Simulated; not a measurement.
# Valence spectra of LiC₂H₃O₅ from ultraviolet to X-rays

LiC₂H₃O₅ (space group P1, No. 1); a = 3.606 Å, b = 5.191 Å, c = 6.161 Å, α = 79.1°, β = 85.0° and γ = 77.6°. Computed with PBEsol (a plane-wave cutoff of 420 eV and 6 × 6 × 4 k-points); the density of states was taken on 12 × 8 × 8 k-points. Each shell's density of states is weighted with its atomic cross section and broadened (Gaussian of 0.35 eV, Lorentzian of 0.2 eV growing by 0.03 eV per eV of depth).

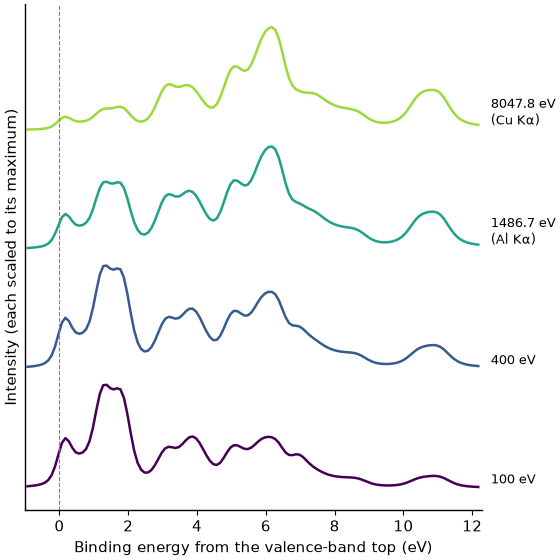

Shares of the plotted intensity:

| photon energy | O 2p (%) | O 2s (%) | C 2s (%) |
| --- | --- | --- | --- |
| 100 eV | 87 | 7 | 2 |
| 400 eV | 70 | 24 | 4 |
| 1486.7 eV (Al Kα) | 42 | 50 | 7 |
| 8047.8 eV (Cu Kα) | 12 | 79 | 8 |

The strongest peak in the plot lies at 1.4 eV for 100 eV photons and at 6.2 eV for 1486.7 eV photons. O 2s gives 7 % of the plotted intensity at 100 eV and 79 % at 8047.8 eV. Another strong line lies outside the plot: O 2s at 18.7 eV (with 400, 1486.7 and 8047.8 eV photons).

Measured spectra hold satellites and a background too, and their peaks are shifted by self-energy effects. Whether LiC₂H₃O₅ takes this structure at room conditions isn't tested here.

Measured cost: 1.9 min on 2 threads of Arm Neoverse V2, shared host (SCF, bands and DOS, PBEsol, LiH3C2O5, 11 atoms, k-mesh 6×6×4, cutoff 420 eV, dense mesh 12×8×8).
